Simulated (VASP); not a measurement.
# MnAs: accuracy against cost in the precision settings and smearing, part 2 of 4

A convergence test on MnAs: the precision settings and smearing. The atoms are off their equilibrium sites, so that forces can be compared too. The series runs use r2SCAN. The atoms of the start are displaced at random from the sites of a P6_3/mmc cell.

VASP 6.6.1; r2SCAN, spin-polarised from a ferromagnetic start; plane waves and PAW (Mn_pv, As).

Still holding for the runs below: The magnetic state follows from one typed start and may not be the lowest. The k-mesh is coarse for a metal.

So far. Step 3 (Precision settings: PREC = Medium): Against the first of the series the energy moves by +4.43 meV an atom and the pressure by -0.05 GPa, after 17 cycles in 97 s. Step 4 (Precision settings: PREC = Normal): Against the first of the series the energy moves by +6.44 meV an atom and the pressure by -0.20 GPa, after 19 cycles in 1.8 min.

The database entry behind the starting cell differs from later determinations by our own check (0.1 to 0.3 % short, probably kX units), so it need not match the best structure at ambient conditions.

## (5) Precision settings: PREC = Single

File INCAR:

```
SYSTEM = MnAs
PREC = Single
ENCUT = 400
EDIFF = 1E-06
NELM = 100
ISMEAR = -1
SIGMA = 0.05
LREAL = .FALSE.
ALGO = Normal
METAGGA = R2SCAN
LASPH = .TRUE.
NBANDS = 31
ISPIN = 2
MAGMOM = 4 4 0 0
LMAXMIX = 4
LORBIT = 11
LWAVE = .FALSE.
LCHARG = .FALSE.
KPAR = 4
ISIF = 2
```

File POSCAR:

```
MnAs
1.0
    3.7100000000      0.0000000000      0.0000000000
   -1.8550000000      3.2129542480      0.0000000000
    0.0000000000      0.0000000000      5.6910000000
Mn As
2 2
Direct
   -0.0158880000     -0.0068890000      0.0043680000
   -0.0017710000      0.0011670000      0.4881950000
    0.3282850000      0.6624690000      0.2497570000
    0.6722340000      0.3383770000      0.7462510000
```

File KPOINTS:

```
Automatic mesh
0
Gamma
8 8 5
0 0 0
```

PAW data sets: Mn_pv and As (PBE family, release 64).

The run is started by

```
$ mpirun -np 4 vasp_std
```

The log of the run:

```text
[... set-up lines as in an earlier step ...]
 entering main loop
       N       E                     dE             d eps       ncg     rms          rms(c)
DAV:   1     0.283758125785E+03    0.28376E+03   -0.17239E+04 20736   0.110E+03
DAV:   2    -0.506518836095E+02   -0.33441E+03   -0.31780E+03 20634   0.341E+02
DAV:   3    -0.687732299620E+02   -0.18121E+02   -0.17831E+02 23792   0.891E+01
DAV:   4    -0.690424687644E+02   -0.26924E+00   -0.26900E+00 21545   0.109E+01
[...]
DAV:  15    -0.608557629613E+02   -0.27866E-04   -0.29937E-05 22027   0.693E-02    0.116E-02
DAV:  16    -0.608557720372E+02   -0.90759E-05   -0.26249E-06 19493   0.163E-02    0.561E-03
DAV:  17    -0.608557716455E+02    0.39167E-06   -0.72742E-07 11276   0.610E-03
   1 F= -.60855772E+02 E0= -.60850143E+02  d E =-.112572E-01  mag=     7.2157
```

The job ended after 2.2 min (4 MPI ranks of Intel Xeon 6975P-C (Granite Rapids), shared host; peak memory 1.5 GiB).

Parts of OUTCAR (step 5):

```text
  Total        0.6549181      0.8493439      0.5026495     -0.0832714     -0.0091363      0.0129953
  in kB       15.4678719     20.0598251     11.8715874     -1.9667058     -0.2157808      0.3069234
  external PRESSURE =      15.7997615 kB  Pullay stress =       0.0000000 kB

 POSITION                                       TOTAL-FORCE (eV/Angst)
 -----------------------------------------------------------------------------------
      1.80883      3.19082      0.02486         0.393704      0.226382     -0.518105
      3.70126      0.00375      2.77832         0.121872     -0.086611      0.649313
     -0.01094      2.12848      1.42137        -0.201130      0.032535     -0.133526
      1.86630      1.08719      4.24691        -0.314447     -0.172306      0.002318
 -----------------------------------------------------------------------------------
    total drift:                                0.342338      0.049769      0.004783

  FREE ENERGIE OF THE ION-ELECTRON SYSTEM (eV)
  ---------------------------------------------------
  free  energy   TOTEN  =       -60.8557716455 eV

  energy  without entropy=      -60.8445144399  energy(sigma->0) =      -60.85014304

 magnetization (x)
# of ion       s       p       d       tot
------------------------------------------
    1        0.042   0.034   3.653   3.729
    2        0.043   0.035   3.626   3.704
    3        0.017  -0.188   0.010  -0.160
    4        0.020  -0.199   0.008  -0.171
--------------------------------------------------
tot          0.122  -0.318   7.297   7.102

[... 2 parts as in an earlier step ...]

[... 1 further part left out ...]
[key lines of the parts left out:]
E-fermi :   6.9015
```

Against the first of the series the energy moves by -0.74 meV an atom and the pressure by -0.27 GPa, after 17 cycles in 2.2 min.

## (6) Precision settings: PREC = Accurate

INCAR, as its differences from that of step 5:

```diff
@@ -1,3 +1,3 @@
 SYSTEM = MnAs
-PREC = Single
+PREC = Accurate
 ENCUT = 400
```

POSCAR is that of step 5.

KPOINTS is that of step 5.

The run is started by

```
$ mpirun -np 4 vasp_std
```

The log of the run:

```text
[... set-up lines as in an earlier step ...]
 entering main loop
       N       E                     dE             d eps       ncg     rms          rms(c)
DAV:   1     0.283761507873E+03    0.28376E+03   -0.17239E+04 20736   0.110E+03
DAV:   2    -0.506495084969E+02   -0.33441E+03   -0.31780E+03 20634   0.341E+02
DAV:   3    -0.687710711463E+02   -0.18122E+02   -0.17831E+02 23792   0.891E+01
DAV:   4    -0.690403256488E+02   -0.26925E+00   -0.26902E+00 21545   0.109E+01
[...]
DAV:  15    -0.608289743408E+02   -0.27869E-04   -0.30376E-05 21995   0.698E-02    0.115E-02
DAV:  16    -0.608289824943E+02   -0.81535E-05   -0.26478E-06 19502   0.169E-02    0.560E-03
DAV:  17    -0.608289823748E+02    0.11951E-06   -0.74979E-07 11416   0.625E-03
   1 F= -.60828982E+02 E0= -.60823379E+02  d E =-.112061E-01  mag=     7.2125
```

Run time: 2.3 min. Hardware: 4 MPI ranks; peak memory 1.7 GiB; 9.1 min of CPU time.

From OUTCAR (step 6):

```text
  Total        0.6683798      0.9079584      0.4906752     -0.0451712     -0.0343965     -0.0450828
  in kB       15.7858088     21.4441818     11.5887787     -1.0668534     -0.8123779     -1.0647674
  external PRESSURE =      16.2729231 kB  Pullay stress =       0.0000000 kB

 POSITION                                       TOTAL-FORCE (eV/Angst)
 -----------------------------------------------------------------------------------
      1.80883      3.19082      0.02486         0.287551      0.130914     -0.606605
      3.70126      0.00375      2.77832         0.066738     -0.013640      0.753440
     -0.01094      2.12848      1.42137        -0.120644      0.044141     -0.132812
      1.86630      1.08719      4.24691        -0.233645     -0.161414     -0.014023
 -----------------------------------------------------------------------------------
    total drift:                                0.002922     -0.000520      0.035426

  FREE ENERGIE OF THE ION-ELECTRON SYSTEM (eV)
  ---------------------------------------------------
  free  energy   TOTEN  =       -60.8289823748 eV

  energy  without entropy=      -60.8177762423  energy(sigma->0) =      -60.82337931

 magnetization (x)
# of ion       s       p       d       tot
------------------------------------------
    1        0.042   0.034   3.653   3.729
    2        0.042   0.035   3.623   3.700
    3        0.017  -0.187   0.010  -0.159
    4        0.020  -0.199   0.008  -0.171
--------------------------------------------------
tot          0.122  -0.317   7.295   7.099

[... 2 parts as in an earlier step ...]

[... 1 further part left out ...]
[key lines of the parts left out:]
E-fermi :   6.8956
```

Against the first of the series the energy moves by +5.95 meV an atom and the pressure by -0.22 GPa, after 17 cycles in 2.3 min.

## (7) Precision settings: LREAL = Auto

INCAR, as its differences from that of step 6:

```diff
@@ -7,3 +7,3 @@
 SIGMA = 0.05
-LREAL = .FALSE.
+LREAL = Auto
 ALGO = Normal
```

POSCAR is that of step 6.

KPOINTS is that of step 6.

The run is started by

```
$ mpirun -np 4 vasp_std
```

The log of the run:

```text
[banner, memory and clock lines left out]
running    4 mpi-ranks, on    1 nodes
[...]
|                                                                             |
|               ----> ADVICE to this user running VASP <----                  |
|                                                                             |
|     You have a (more or less) 'small supercell' and for smaller cells       |
|     it is recommended to use the reciprocal-space projection scheme!        |
|     The real-space optimization is not efficient for small cells and it     |
|     is also less accurate ...                                               |
|     Therefore, set LREAL=.FALSE. in the INCAR file.                         |
|                                                                             |

 [... a notice as in an earlier step ...]

 LDA part: xc-table for (None), standard interpolation
 POSCAR, INCAR and KPOINTS ok, starting setup
[...]
entering main loop
       N       E                     dE             d eps       ncg     rms          rms(c)
DAV:   1     0.283759910914E+03    0.28376E+03   -0.17239E+04 20736   0.110E+03
DAV:   2    -0.506513885690E+02   -0.33441E+03   -0.31780E+03 20634   0.341E+02
DAV:   3    -0.687725215319E+02   -0.18121E+02   -0.17831E+02 23792   0.891E+01
DAV:   4    -0.690417781742E+02   -0.26926E+00   -0.26902E+00 21545   0.109E+01
[...]
DAV:  15    -0.608305224874E+02   -0.27862E-04   -0.30368E-05 22009   0.697E-02    0.115E-02
DAV:  16    -0.608305306573E+02   -0.81700E-05   -0.26462E-06 19488   0.169E-02    0.560E-03
DAV:  17    -0.608305305351E+02    0.12218E-06   -0.75002E-07 11416   0.625E-03
   1 F= -.60830531E+02 E0= -.60824927E+02  d E =-.112071E-01  mag=     7.2126
```

Wall time 3 min (4 MPI ranks); peak memory 1.5 GiB; 12 min of CPU time.

Parts of OUTCAR (step 7):

```text
  Total        0.6594243      0.9007770      0.5016850     -0.0449775     -0.0328531     -0.0452775
  in kB       15.5742988     21.2745715     11.8488088     -1.0622807     -0.7759244     -1.0693642
  external PRESSURE =      16.2325597 kB  Pullay stress =       0.0000000 kB

 POSITION                                       TOTAL-FORCE (eV/Angst)
 -----------------------------------------------------------------------------------
      1.80883      3.19082      0.02486         0.288575      0.133546     -0.605352
      3.70126      0.00375      2.77832         0.066486     -0.009463      0.757795
     -0.01094      2.12848      1.42137        -0.123642      0.037347     -0.133324
      1.86630      1.08719      4.24691        -0.231418     -0.161431     -0.019119
 -----------------------------------------------------------------------------------
    total drift:                               -0.006589     -0.012613      0.021422

  FREE ENERGIE OF THE ION-ELECTRON SYSTEM (eV)
  ---------------------------------------------------
  free  energy   TOTEN  =       -60.8305305351 eV

  energy  without entropy=      -60.8193234330  energy(sigma->0) =      -60.82492698

 magnetization (x)
# of ion       s       p       d       tot
------------------------------------------
    1        0.042   0.034   3.653   3.729
    2        0.042   0.035   3.623   3.700
    3        0.017  -0.187   0.010  -0.159
    4        0.020  -0.199   0.008  -0.171
--------------------------------------------------
tot          0.122  -0.317   7.295   7.100

[... 2 parts as in an earlier step ...]

[... 1 further part left out ...]
[key lines of the parts left out:]
E-fermi :   6.8957
```

Against PREC = Accurate, on which this run builds, the energy moves by -0.39 meV an atom while the pressure stays within 0.01 GPa, after 17 cycles in 3 min.

## (8) Precision settings: ADDGRID on

INCAR, as its differences from that of step 7:

```diff
@@ -7,3 +7,3 @@
 SIGMA = 0.05
-LREAL = Auto
+LREAL = .FALSE.
 ALGO = Normal
@@ -20 +20,2 @@
 ISIF = 2
+ADDGRID = .TRUE.
```

POSCAR is that of step 7.

KPOINTS is that of step 7.

The run is started by

```
$ mpirun -np 4 vasp_std
```

The log of the run:

```text
[... set-up lines as in an earlier step ...]
 entering main loop
       N       E                     dE             d eps       ncg     rms          rms(c)
DAV:   1     0.283761523969E+03    0.28376E+03   -0.17239E+04 20736   0.110E+03
DAV:   2    -0.506494933183E+02   -0.33441E+03   -0.31780E+03 20634   0.341E+02
DAV:   3    -0.687710556676E+02   -0.18122E+02   -0.17831E+02 23792   0.891E+01
DAV:   4    -0.690403101563E+02   -0.26925E+00   -0.26901E+00 21545   0.109E+01
[...]
DAV:  15    -0.608295661439E+02   -0.27847E-04   -0.30338E-05 22016   0.697E-02    0.115E-02
DAV:  16    -0.608295743034E+02   -0.81595E-05   -0.26469E-06 19516   0.169E-02    0.562E-03
DAV:  17    -0.608295741824E+02    0.12101E-06   -0.74939E-07 11402   0.625E-03
   1 F= -.60829574E+02 E0= -.60823971E+02  d E =-.112067E-01  mag=     7.2125
```

Wall time 2.3 min (4 MPI ranks); peak memory 1.9 GiB; 9 min of CPU time.

From OUTCAR (step 8):

```text
  Total        0.6686048      0.9075726      0.4904535     -0.0459192     -0.0342975     -0.0451436
  in kB       15.7911228     21.4350708     11.5835431     -1.0845199     -0.8100395     -1.0662015
  external PRESSURE =      16.2699122 kB  Pullay stress =       0.0000000 kB

 POSITION                                       TOTAL-FORCE (eV/Angst)
 -----------------------------------------------------------------------------------
      1.80883      3.19082      0.02486         0.288441      0.130752     -0.606900
      3.70126      0.00375      2.77832         0.066421     -0.013677      0.753046
     -0.01094      2.12848      1.42137        -0.121053      0.044209     -0.132505
      1.86630      1.08719      4.24691        -0.233809     -0.161284     -0.013641
 -----------------------------------------------------------------------------------
    total drift:                                0.004004     -0.001022      0.033802

  FREE ENERGIE OF THE ION-ELECTRON SYSTEM (eV)
  ---------------------------------------------------
  free  energy   TOTEN  =       -60.8295741824 eV

  energy  without entropy=      -60.8183674519  energy(sigma->0) =      -60.82397082

[... 3 parts as in an earlier step ...]

[... 1 further part left out ...]
[key lines of the parts left out:]
E-fermi :   6.8956
```

Against PREC = Accurate, on which this run builds, the energy moves by -0.15 meV an atom while the pressure stays within 0.01 GPa, after 17 cycles in 2.3 min.

## (9) Precision settings: LASPH off

INCAR, as its differences from that of step 8:

```diff
@@ -10,3 +10,3 @@
 METAGGA = R2SCAN
-LASPH = .TRUE.
+LASPH = .FALSE.
 NBANDS = 31
@@ -20,2 +20 @@
 ISIF = 2
-ADDGRID = .TRUE.
```

POSCAR is that of step 8.

KPOINTS is that of step 8.

The run is started by

```
$ mpirun -np 4 vasp_std
```

The log of the run:

```text
[... set-up lines as in an earlier step ...]
 entering main loop
       N       E                     dE             d eps       ncg     rms          rms(c)
DAV:   1     0.283761507872E+03    0.28376E+03   -0.17239E+04 20736   0.110E+03
DAV:   2    -0.506495084974E+02   -0.33441E+03   -0.31780E+03 20634   0.341E+02
DAV:   3    -0.687710711468E+02   -0.18122E+02   -0.17831E+02 23792   0.891E+01
DAV:   4    -0.690403256492E+02   -0.26925E+00   -0.26902E+00 21545   0.109E+01
[...]
DAV:  15    -0.607786581552E+02   -0.19968E-04   -0.29115E-05 22244   0.625E-02    0.129E-02
DAV:  16    -0.607786614460E+02   -0.32909E-05   -0.23308E-06 19412   0.152E-02    0.628E-03
DAV:  17    -0.607786614234E+02    0.22653E-07   -0.82226E-07 11451   0.613E-03
   1 F= -.60778661E+02 E0= -.60772637E+02  d E =-.120488E-01  mag=     7.2329
```

Elapsed: 2.3 min, on 4 MPI ranks; peak memory 1.7 GiB.

OUTCAR, selected parts (step 9):

```text
  Total        0.8210840      1.0711761      0.6620225     -0.0488041     -0.0359972     -0.0478787
  in kB       19.3923805     25.2990632     15.6356621     -1.1526564     -0.8501822     -1.1307997
  external PRESSURE =      20.1090353 kB  Pullay stress =       0.0000000 kB

 POSITION                                       TOTAL-FORCE (eV/Angst)
 -----------------------------------------------------------------------------------
      1.80883      3.19082      0.02486         0.286914      0.130880     -0.608959
      3.70126      0.00375      2.77832         0.064956     -0.015712      0.756516
     -0.01094      2.12848      1.42137        -0.119323      0.045447     -0.136190
      1.86630      1.08719      4.24691        -0.232546     -0.160615     -0.011366
 -----------------------------------------------------------------------------------
    total drift:                                0.005570     -0.001943      0.035994

  FREE ENERGIE OF THE ION-ELECTRON SYSTEM (eV)
  ---------------------------------------------------
  free  energy   TOTEN  =       -60.7786614234 eV

  energy  without entropy=      -60.7666126002  energy(sigma->0) =      -60.77263701

 magnetization (x)
# of ion       s       p       d       tot
------------------------------------------
    1        0.043   0.034   3.678   3.754
    2        0.042   0.035   3.651   3.728
    3        0.018  -0.198   0.010  -0.171
    4        0.020  -0.210   0.008  -0.181
--------------------------------------------------
tot          0.123  -0.339   7.347   7.130

[... 2 parts as in an earlier step ...]

[... 1 further part left out ...]
[key lines of the parts left out:]
E-fermi :   6.8814
```

Against PREC = Accurate, on which this run builds, the energy moves by +12.69 meV an atom and the pressure by +0.38 GPa, after 17 cycles in 2.3 min.

## (10) The precision settings series as a table

This step: convergence of r2SCAN results with the precision; plane waves and PAW (VASP 6.6.1).

Derived from the runs above.

Differences are taken from the run with PREC = Normal. Results of the series, by row:

```csv
setting,status,energy less the reference (meV/atom),pressure (GPa),largest force difference (meV/Å),moment (μB),SCF cycles,wall time (s)
PREC = Low,converged,-6.441,1.847,194.3,7.211,17,95
PREC = Medium,converged,-2.006,1.802,92.27,7.212,17,97
PREC = Normal,converged,0,1.644,0,7.213,19,109
PREC = Single,converged,-7.185,1.58,159.8,7.216,17,131
PREC = Accurate,converged,-0.4937,1.627,71.26,7.213,17,138
LREAL = Auto,converged,-0.8806,1.623,72.52,7.213,17,177
ADDGRID = .TRUE.,converged,-0.6416,1.627,70.97,7.213,17,137
LASPH = .FALSE.,converged,12.19,2.011,68.91,7.233,17,136
```

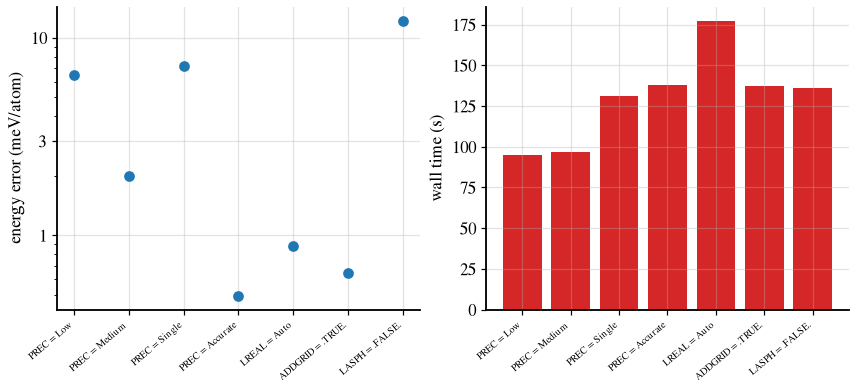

The energy error in size, against the reference run (errors under 0.01 are drawn at 0.01), and the wall time by setting.

(Part 2 of 4 ends here.)

[Lines on the potential files, build, host, timing and source positions are cut from VASP's logs without a mark.]

[Logs are printed without paths, hosts, clocks, repeated set-up lines and the standing remarks that a program may print on its own settings, such as how far it seeks lower states.]

[Hosts, paths, dates, database ids (printed as entryN), source tags and the programs' standing remarks are cut or masked in the printed files.]

[A measured line is paired with the nearest computed mode of its activity, which favours agreement.]

[In band tables of VASP the shares of atoms and orbitals are scaled to a sum of 1 inside the atoms' spheres.]
